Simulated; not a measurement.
# Neighbours in Sr₂SiS₄, shell by shell

Sr₂SiS₄ (space group P2₁/m, No. 11); a = 6.602 Å, b = 6.660 Å, c = 8.259 Å and β = 108.2°. The picture shows the structure after relaxing cell and atoms with r²SCAN.

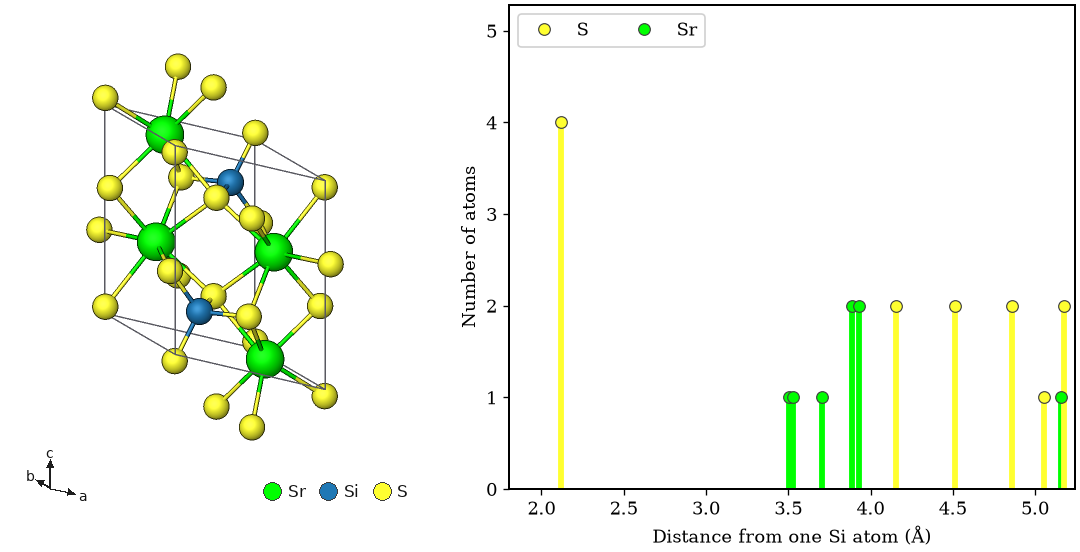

Counting outward from one Si, the atoms come in shells: 4 S at 2.12 Å, 1 Sr at 3.50 Å, 1 Sr at 3.53 Å and 1 Sr at 3.70 Å. These are the distances at which a pair distribution function of the crystal peaks.

```
distance (Å)  element  atoms
       2.121        S      4
       3.505       Sr      1
       3.531       Sr      1
       3.703       Sr      1
       3.888       Sr      2
       3.930       Sr      2
       4.155        S      2
       4.514        S      2
       4.862        S      2
       5.052        S      1
       5.157       Sr      1
       5.178        S      2
```

Run time: 70 s on 4 threads of Arm Neoverse V2, shared host (cell relaxation, r2SCAN, Sr2SiS4, 14 atoms, k-mesh 5×4×4, cutoff 500 eV).
